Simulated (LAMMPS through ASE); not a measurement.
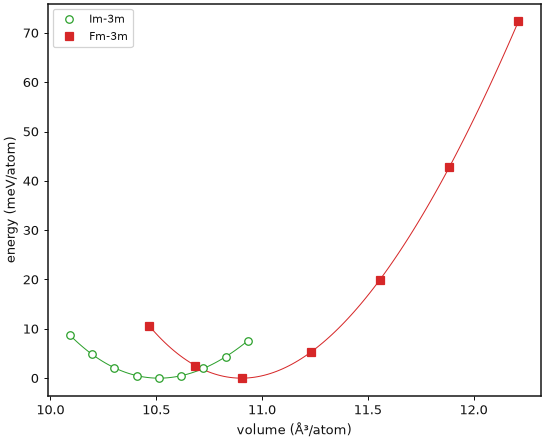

Energy against volume, with one curve for each structure, for Ni. Each energy curve has its own zero, so the curves don't rank the structures.

The fitted equilibrium volumes, smallest first, are Im-3m 10.513, Fm-3m 10.903 Å³/atom. The fitted bulk moduli, smallest first, are Im-3m 154.8, Fm-3m 180.9 GPa.

How it was computed, with LAMMPS through ASE ASE 3.29.0, LAMMPS 22 Jul 2025 update 4: interatomic potential or force field; energies at scaled volumes of the given cell, shape and fractions fixed unless a setting frees them, counted from the fit's minimum, third-order Birch-Murnaghan fit.

- method: MEAM
- potentials: Ni.meam

Of two timed runs behind this, the shorter needed 0.91 s of wall time and the longer 1.2 s, on one thread of Arm Neoverse N1 or Arm Neoverse V1. The hosts were shared with other jobs.
